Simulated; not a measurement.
## Formation energy and levels of the hydrogen interstitial H_i (bond centre, by O) in HfO2 (P2_1/c)

Charge states of H_i (bond centre, by O) in HfO2 (P2_1/c), set against the band edges. Model: a cell of 96 host atoms with 1 H put in.

Calculated with an electronic-structure code; place-levels on r2SCAN runs: charge-transition levels and formation energies with image-charge correction and potential alignment at the atomic sites; PAW set soft_1.

### 1. The structure

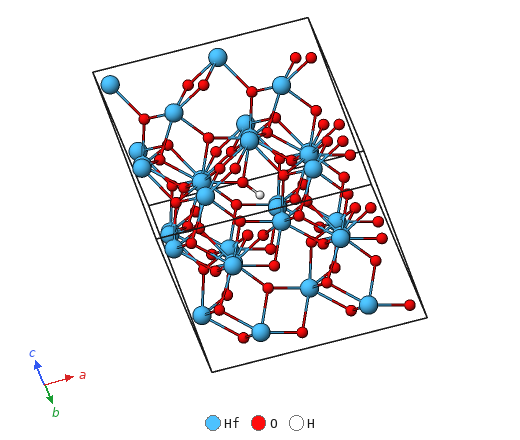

The starting structure, seen from a free direction (hafnium blue, oxygen red, hydrogen white).

The cell holds 97 atoms: 32 Hf, 64 O and 1 H. Cell: a = 10.229 Å, b = 10.363 Å, c = 10.593 Å, α = 90.0°, β = 99.5°, γ = 90.0°. It derives from HfO2 (space group P2_1/c). Nearest the centre at fractional (0.586, 0.657, 0.389): H97 at 0.00 Å, Hf73 at 1.02 Å, O84 at 1.02 Å, O91 at 2.17 Å, O35 at 2.24 Å, O81 at 2.27 Å, O78 at 2.57 Å, Hf88 at 2.66 Å.

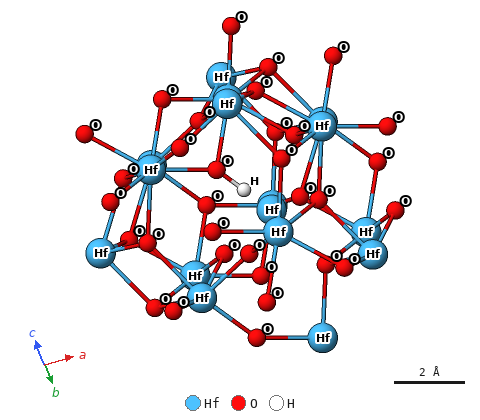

The atoms within 5 Å of the centre.

Known beforehand: the electronic dielectric constant, principal values (4.69, 5.07, 5.10), and the static one, principal values (14.94, 18.84, 20.97), from a response run on this crystal (DFPT, PBEsol) at that run's own cell.

The cell's shortest repeat is 10.2 Å.

### 2. The runs of each charge state

A transition level is the Fermi level at which two charge states cost the same, so each charge needs its own total energy, at its own relaxed structure.

Each atom starts 0.05 Å or so off its site in a random direction. Forces are taken at one point at (¼, ¼, ¼). The cell holds 1 electron more than the neutral one, with a uniform background that keeps it neutral on the whole.

The sampling was tested on the host first: at the k-points planned (1x1x1 shifted 0.25 0.25 0.25) its energy lies 0.000 eV an atom from the dense-mesh value, under the bound of 0.02 eV set for this test; that bounds the host's error, not the defect's.

One of the inputs; charge, spin and start change from state to state.

File qm1.relax/input.yaml:

```yaml
crystal:
  lattice:
    - [5.1147261, 0.0, 0.00439019]
    - [0.0, 5.18131446, 0.0]
    - [-0.87521973, 0.0, 5.22383692]
  atoms:
    - { symbol: Hf, position: [0.27617736, 0.45817268, 0.70826145] }
    - { symbol: Hf, position: [0.72382264, 0.95817268, 0.79173855] }
    - { symbol: Hf, position: [0.72382264, 0.54182732, 0.29173855] }
    - { symbol: Hf, position: [0.27617736, 0.04182732, 0.20826145] }
    - { symbol: O, position: [0.44799702, 0.74237159, 0.97842199] }
    - { symbol: O, position: [0.55200298, 0.24237159, 0.52157801] }
    - { symbol: O, position: [0.55200298, 0.25762841, 0.02157801] }
    - { symbol: O, position: [0.44799702, 0.75762841, 0.47842199] }
    - { symbol: O, position: [0.06994267, 0.3334755, 0.34426316] }
    - { symbol: O, position: [0.93005733, 0.8334755, 0.15573684] }
    - { symbol: O, position: [0.93005733, 0.6665245, 0.65573684] }
    - { symbol: O, position: [0.06994267, 0.1665245, 0.84426316] }
  supercell: [2, 2, 2]
  defects:
    - { interstitial: { symbol: H, position: [0.586124, 0.656826, 0.38854] } }
total_charge: -1
basis:
  ecutwfc: 500
  xc_grid: 2
hamiltonian:
  xc: r2scan
  pseudopotentials: { kind: paw, paw: { folder: soft_1 } }
kpoints:
  mp_grid: { grid: [1, 1, 1], shift: [0.25, 0.25, 0.25] }
scf:
  occupations: { method: fixed }
  max_iter: 100
output:
  forces: true
  charged_corrections:
    epsilon: [[5.04, 0.0, 0.14], [0.0, 5.07, 0.0], [0.14, 0.0, 4.75]]
    static_epsilon: [[20.65, 0.0, 1.35], [0.0, 18.84, 0.0], [1.35, 0.0, 15.26]]
relax:
  f_tol: 0.02
  max_steps: 80
  random_displacement: { amplitude: 0.05, seed: 6818 }
checkpoint:
  write: "../qm1.relax.run"
  compress: false
  write_wavefunctions: true
  write_every: 100000
```

Started as:

```console
$ dft run input.yaml --threads 6 --pin off --max-ram 37683MiB --backend cuda --events-out ev --progress --plain --runs-dir out
```

The relaxed structure is kept and the sampling changed to a 2×2×2 shifted mesh.

The run of this state that the levels use, under r2SCAN:

File qm1.point/input.yaml:

```yaml
crystal:
  checkpoint: "../qm1.relax.run"
  host: checkpoint
total_charge: -1
basis:
  ecutwfc: 500
  xc_grid: 2
hamiltonian:
  xc: r2scan
  pseudopotentials: { kind: paw, paw: { folder: soft_1 } }
kpoints:
  mp_grid: { grid: [2, 2, 2], shift: [0.5, 0.5, 0.5] }
scf:
  occupations: { method: fermi_dirac, width: 0.01 }
  max_iter: 100
output:
  forces: true
  eigenvalues: true
  charged_corrections:
    epsilon: [[5.04, 0.0, 0.14], [0.0, 5.07, 0.0], [0.14, 0.0, 4.75]]
    static_epsilon: [[20.65, 0.0, 1.35], [0.0, 18.84, 0.0], [1.35, 0.0, 15.26]]
    defect_position: [0.586124, 0.656826, 0.38854]
  eigenstates: { localisation: true }
  populations: true
  band_densities: [{ bands: [v1, v1] }, { bands: [c1, c1] }]
  write_density: true
  write_potential: true
  volumetric_format: npy
  elf: true
checkpoint:
  read: "../qm1.relax.run"
  write: "../qm1.point.run"
  compress: false
  write_wavefunctions: false
  write_every: 100000
```

Relaxations under r2SCAN at one point at (¼, ¼, ¼); times on 1 × NVIDIA H100 80GB HBM3 with 6 threads of AMD EPYC 7R13 (Zen 3), shared host:

```
charge  moment (μB)  occupations    outcome  steps  largest displacement against the far atoms (Å)  time
    −1            0        fixed  converged     17                                            1.44  48 s
     0            1        fixed  converged     13                                            1.38  46 s
    +1            0        fixed  converged     14                                            1.71  41 s
    −1            2        fixed  converged     21                                            1.53  77 s
```

Single points under r2SCAN at a 2×2×2 shifted mesh; times on 1 × NVIDIA H100 80GB HBM3 with 6 threads of AMD EPYC 7R13 (Zen 3), shared host:

| charge | moment (μB) | occupations | outcome | time |
| --- | --- | --- | --- | --- |
| −1 | 0 | fermi-dirac | converged | 22 s |
| 0 | 1 | fermi-dirac | converged | 42 s |
| +1 | 0 | fermi-dirac | converged | 18 s |
| −1 | 2 | fermi-dirac | converged | 43 s |

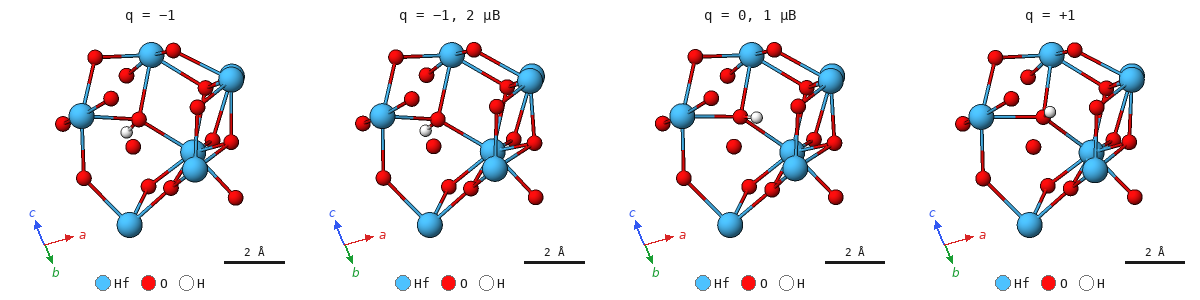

The structures near the centre after relaxation with r2SCAN, by charge. Bonds to atoms that aren't drawn are left out.

Distances (Å) from H97 to the nearest atoms after relaxation with r2SCAN:

```csv
charge,moment (μB),1.,2.,3.,4.,5.,6.
−1,0,O 0.98,O 2.05,O 2.21,Hf 2.37,Hf 2.39,O 2.41
−1,2,O 0.97,O 2.10,O 2.15,O 2.31,Hf 2.43,Hf 2.44
0,1,O 1.03,Hf 2.24,O 2.30,O 2.43,O 2.50,Hf 2.53
+1,0,O 0.98,O 1.94,O 2.28,Hf 2.36,O 2.50,Hf 2.62
```

### 3. place-levels, r2SCAN

A charged cell interacts with its images and the background, and its potential has another zero than the host's. place-levels removes the first by a point-charge model, screened by the static dielectric constant since the ions have relaxed around the charge, and the second by comparing potentials at atoms far from the defect.

The host is a run of the defect-free crystal in the same cutoffs, grids and k-points, so that basis and sampling errors cancel in part in the differences. Its band edges come from a run of the primitive cell that searches the zone for them. The host is run in a cell of 24 atoms on a matching mesh. Chemical potentials are energies per atom of H (H2 molecule), run with the same functional and cutoff.

File levels.point.yaml:

```yaml
host:
  run: host.point.run
  levels_from: { run: edges.point.run }
states: [qm1.point.run, q0_M1.point.run, qp1.point.run, qm1_M2.point.run]
geometry_from:
  qm1.point.run: qm1.relax.run
  q0_M1.point.run: q0_M1.relax.run
  qp1.point.run: qp1.relax.run
  qm1_M2.point.run: qm1_M2.relax.run
  host.point.run: host.relax.run
chemical_potentials:
  H:
    energy: -15.945394
    dataset: "<sha256 of the dataset>"
epsilon:
  - [5.04, 0.0, 0.14]
  - [0.0, 5.07, 0.0]
  - [0.14, 0.0, 4.75]
static_epsilon:
  - [20.65, 0.0, 1.35]
  - [0.0, 18.84, 0.0]
  - [1.35, 0.0, 15.26]
vertical:
  - { from: qm1.point.run, to: qm1.point_neutral.run }
  - { from: qp1.point.run, to: qp1.point_neutral.run }
  - { from: qm1_M2.point.run, to: qm1_M2.point_neutral.run }
```

Started as:

```console
$ dft place-levels levels.point.yaml -- --threads 6 --pin off --max-ram 37683MiB
```

Numbers of over 12 decimals in the logs are rounded to 6 here.

What it wrote:

```text
[... repeated set-up lines and file paths are left out, and long positions are rounded to six places ...]
(+1/0) 4.599 eV above the valence edge, in the conduction band
(0/-1) 4.737 eV above the valence edge (+4.838 eV without the band-filling correction), in the conduction band
formation energy of charge +1: -1.842 eV with the Fermi level at the valence edge
formation energy of charge 0: +2.757 eV with the Fermi level at the valence edge
formation energy of charge -1: +7.494 eV with the Fermi level at the valence edge
vertical -1 to 0: no energy, since no alignment is typed
  the change from vertical[0].from (qm1.point.run) to vertical[0].to (qm1.point_neutral.run): by its potential at epsilon [[5.04, 0, 0.14], [0, 5.07, 0], [0.14, 0, 4.75]] it stands at 0.976 0.609 0.355, with an rms radius of about 6.8 Å (4.7 4.1 2.6 Å across [...]
vertical +1 to 0: no energy, since no alignment is typed
  the change from vertical[1].from (qp1.point.run) to vertical[1].to (qp1.point_neutral.run): by its potential at epsilon [[5.04, 0, 0.14], [0, 5.07, 0], [0.14, 0, 4.75]] it stands at 0.261 0.477 0.336, with an rms radius of about 6.8 Å (4.8 3.7 2.9 Å across [...]
vertical -1 to 0: no energy, since no alignment is typed
  the change from vertical[2].from (qm1_M2.point.run) to vertical[2].to (qm1_M2.point_neutral.run): by its potential at epsilon [[5.04, 0, 0.14], [0, 5.07, 0], [0.14, 0, 4.75]] it stands at 0.575 0.206 0.821, with an rms radius of about 6.3 Å (4.0 3.9 2.8 Å [...]
  edges by r2scan of host.levels_from (edges.point.run), its mesh sampled to repeats of 30.69 Å (the valence edge +0.092 eV and the conduction edge -0.106 eV from those of the host's own run), gap 4.596 eV; the host is sampled to repeats of 26.92 Å
  the defect's cells are sampled to repeats of 26.92 Å, like sampling
  charge +1: -540099.4598 eV with its correction of +0.116 eV, at epsilon [[20.65, 0, 1.35], [0, 18.84, 0], [1.35, 0, 15.26]], aligned at sites: +0.0074 eV, mean over 46 atomic sites at or beyond 5.11 Å from the defect at [0.5861, 0.6568, 0.3885], with [...]
  charge 0: +0.000 eV for its dipole among its images, +0.000 omitted
  charge -1: -540064.8360 eV with its correction of +0.013 eV, at epsilon [[20.65, 0, 1.35], [0, 18.84, 0], [1.35, 0, 15.26]], aligned at sites: +0.0956 eV, mean over 46 atomic sites at or beyond 5.11 Å from the defect at [0.5861, 0.6568, 0.3885], with [...]
  charge -1: states[3] (qm1_M2.point.run) stands 0.013 eV higher, with a moment of 2.00 μB against 0.00
  states[3] (qm1_M2.point.run): levels filled in part (TS 0.002 eV): its energy is of no whole electron's
  of states[2] (qp1.point.run): it parts from the run at its places by a charge that spreads by about 4.8 Å along one vector (1.7 Å or more is wide), by its potential at epsilon [[5.04, 0, 0.14], [0, 5.07, 0], [0.14, 0, 4.75]], taken for that of held ions [...]
  of states[1] (q0_M1.point.run): stability_check_not_made
  of states[0] (qm1.point.run): it parts from the run at its places by a charge that spreads by about 4.7 Å along one vector (1.7 Å or more is wide), by its potential at epsilon [[5.04, 0, 0.14], [0, 5.07, 0], [0.14, 0, 4.75]], taken for that of held ions [...]
  of states[3] (qm1_M2.point.run): it parts from the run at its places by a charge that spreads by about 4 Å along one vector (1.7 Å or more is wide), by its potential at epsilon [[5.04, 0, 0.14], [0, 5.07, 0], [0.14, 0, 4.75]], taken for that of held ions [...]
  of vertical[0].from (qm1.point.run): its displacements don't fall off away from the defect: farther atoms stand 0.018 Å off the host's places. [...]
  of vertical[0].to (qm1.point_neutral.run): its displacements don't fall off away from the defect: farther atoms stand 0.018 Å off the host's places. [...]
  of vertical[1].from (qp1.point.run): its displacements don't fall off away from the defect: farther atoms stand 0.013 Å off the host's places. [...]
  vertical[1].to (qp1.point_neutral.run): levels filled in part (TS 0.002 eV): its energy is of no whole electron's
  of vertical[1].to (qp1.point_neutral.run): its displacements don't fall off away from the defect: farther atoms stand 0.013 Å off the host's places. [...]
  vertical[2].from (qm1_M2.point.run): levels filled in part (TS 0.002 eV): its energy is of no whole electron's
  of vertical[2].from (qm1_M2.point.run): its displacements don't fall off away from the defect: farther atoms stand 0.016 Å off the host's places. [...]
  of vertical[2].to (qm1_M2.point_neutral.run): its displacements don't fall off away from the defect: farther atoms stand 0.016 Å off the host's places. [...]
```

Run time: 0.63 s. Hardware: 6 threads of AMD EPYC 7R13 (Zen 3), shared host.

Under r2SCAN the gap is 4.60 eV, (+1/0) 4.60, (0/−1) 4.74 (outside the gap) (with band filling) eV.

Levels between the charges placed, in eV above the valence top:

```csv
,gap (eV),(+1/0),(0/−1)
r2SCAN,4.60,4.60,4.74
```

Corrections by state:

```
charge  moment (μB)  image terms and alignment (eV)  band filling (eV)                                  ε used  over the lowest of its charge, as the program ranks them, band filling apart (eV)
    +1          0.0                           0.116                  -  principal values (14.94, 18.84, 20.97)                                                                              0.000
     0          1.0                           0.000                  -                                       -                                                                              0.000
    −1          0.0                           0.013             -0.100  principal values (14.94, 18.84, 20.97)                                                                              0.000
    −1          2.0                           0.023                  -  principal values (14.94, 18.84, 20.97)                                                                              0.013
```

The charged structures listed were also run neutral, and place-levels reads from each pair, by the potential or the spins, how wide the charge is by which they differ; that can be the carrier of either run.

| charge | rms radius (Å) | spread where it is widest against the cell (Å) | wide from (Å) | reading |
| --- | --- | --- | --- | --- |
| +1 | 6.8 | 4.82 | 1.75 | wide |
| −1 | 6.8 | 4.75 | 1.75 | wide |

The neutral runs of these pairs need not share the spin of the lowest neutral state, and very wide values only mean spread over the cell.

From the program's caveats on the states, each cut to its opening words:

- charge +1: it parts from the run at its places by a charge that spreads by about 4.8 Å along one vector (1.7 Å or more is wide), by its potential at epsilon [[5.04, 0, [...]
- charge +1: its displacements don't fall off away from the defect: farther atoms stand 0.013 Å off the host's places
- charge 0 (1 μB), −1 (2 μB): flagged: stability check not made
- charge −1: it parts from the run at its places by a charge that spreads by about 4.7 Å along one vector (1.7 Å or more is wide), by its potential at epsilon [[5.04, 0, [...]
- charge −1: a band-filling correction moves a carrier to the host's band edge, which changes its energy by -0.100 eV
- charge −1: the host's ions (past the first shell or, of a walk that freed a part, those that it held) aren't shown at rest: they stand up to 0.170 Å off their sites, 0.56 [...]
- charge −1: its displacements don't fall off away from the defect: farther atoms stand 0.018 Å off the host's places
- charge −1 (2 μB): it parts from the run at its places by a charge that spreads by about 4 Å along one vector (1.7 Å or more is wide), by its potential at epsilon [[5.04, 0, [...]
- charge −1 (2 μB): its displacements don't fall off away from the defect: farther atoms stand 0.016 Å off the host's places
- charge −1 (2 μB): its moments are held at its close (magnetization.spin_locking), by a field of 0.037 eV a Bohr magneton, and its energy and levels are of the state that this [...]

The host's formation energy from the elements is -3.796 eV per atom; it sets how far the chemical potentials can move.

Limit set by the element alone; other compounds of these elements are not counted. Chemical potentials from the elements' reference states: Hf 0.00 eV, O -5.69 eV, H 0.00 eV. Formation energies (Hf-rich), with the Fermi level at the valence top and at the conduction bottom (gap 4.60 eV):

```
charge  at valence top (eV)  at conduction bottom (eV)  correction included (eV)
    +1                -1.84                       2.75                      0.12
     0                 2.76                       2.76                      0.00
    −1                 7.49                       2.90                     -0.09
```

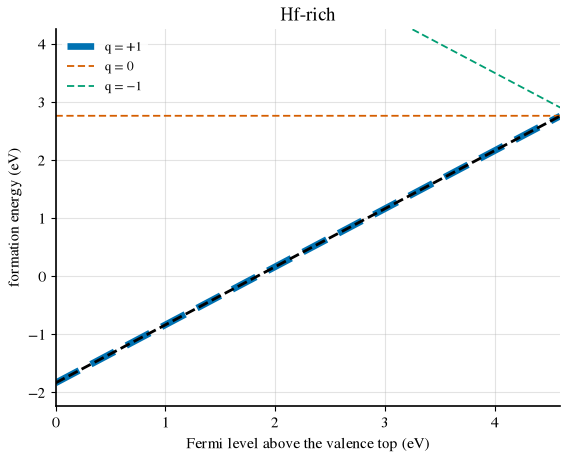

Formation energy against Fermi level; the thick line follows the lowest charge state.

Limit set by the element alone; other compounds of these elements are not counted. Chemical potentials from the elements' reference states: O 0.00 eV, Hf -11.39 eV, H 0.00 eV. Formation energy by charge state (O-rich; gap 4.60 eV):

```
charge  at valence top (eV)  at conduction bottom (eV)  correction included (eV)
    +1                -1.84                       2.75                      0.12
     0                 2.76                       2.76                      0.00
    −1                 7.49                       2.90                     -0.09
```

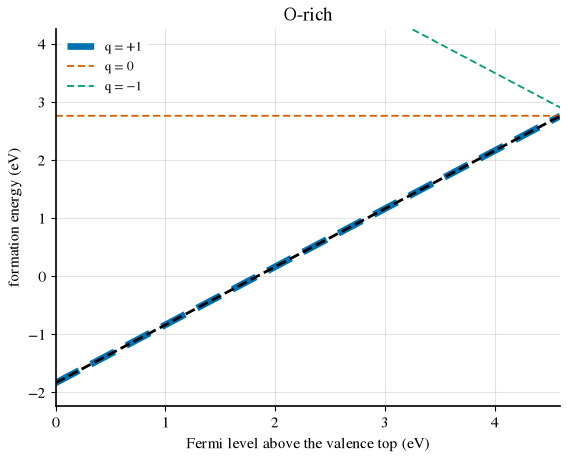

Formation energy against Fermi level; the thick line follows the lowest charge state.

The charge transition levels (eV, zero at the valence-band top of the host):

```csv
,conduction bottom,valence top
"H_i (bond centre, by O)",4.60,0.00
```

|  | level | energy (eV) |
| --- | --- | --- |
| H_i (bond centre, by O) | (+1/0) | 4.60 |
| H_i (bond centre, by O) | (0/−1) | 4.74 |

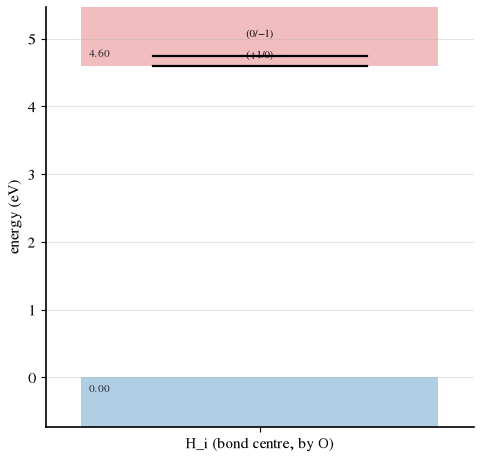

Charge transition levels. Shaded: valence and conduction bands.

(Continued in part 2 of 2.)

[Logs are printed without paths, hosts, clocks, repeated set-up lines and the standing remarks that a program may print on its own settings, such as how far it seeks lower states.]

[Hosts, paths, dates, database ids (printed as entryN), source tags and the programs' standing remarks are cut or masked in the printed files.]

[Where a table of states has a column of steps, it counts the stored structures, which are thinned; the runs took as many ionic steps or more.]

[A defect's name tells the site on which it was built; relaxed atoms can leave that site.]

[For some hosts the program warned that the k-mesh of the response run may be too coarse for force constants and the static dielectric constant; such warnings are not shown here.]
